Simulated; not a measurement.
# How the atoms sit in Ca₂Pb

Ca₂Pb, orthorhombic, space group Pnma (No. 62); a = 7.390 Å, b = 5.246 Å and c = 9.525 Å. This is the relaxed structure, by PBEsol.

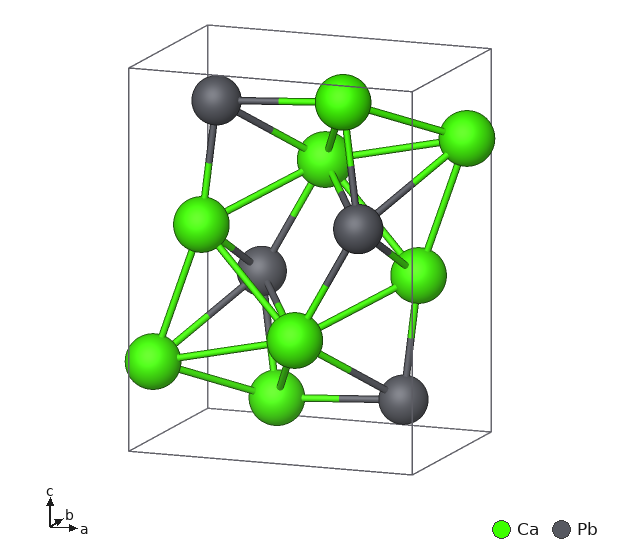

Thin lines mark the conventional cell.

Of the 8 Ca atoms in the cell, 4 have eight Ca and four Pb neighbours, 3.14–4.06 Å away. The other 4 have eight Ca and five Pb neighbours, three at 3.34–3.40 Å and ten at 3.63–3.78 Å. Around each Pb lie nine Ca, seven at 3.14–3.40 Å and two at 3.69 Å.

The conventional cell holds 4 formula units in 369.2 Å³, which makes a density of 5.17 g/cm³. The structure is taken as given: this run doesn't tell whether it is the form that the compound takes at room conditions.

Measured cost: 2.9 min on 4 threads of Arm Neoverse V1, shared host (cell relaxation, PBEsol, Ca2Pb, 12 atoms, k-mesh 4×6×4, cutoff 420 eV).
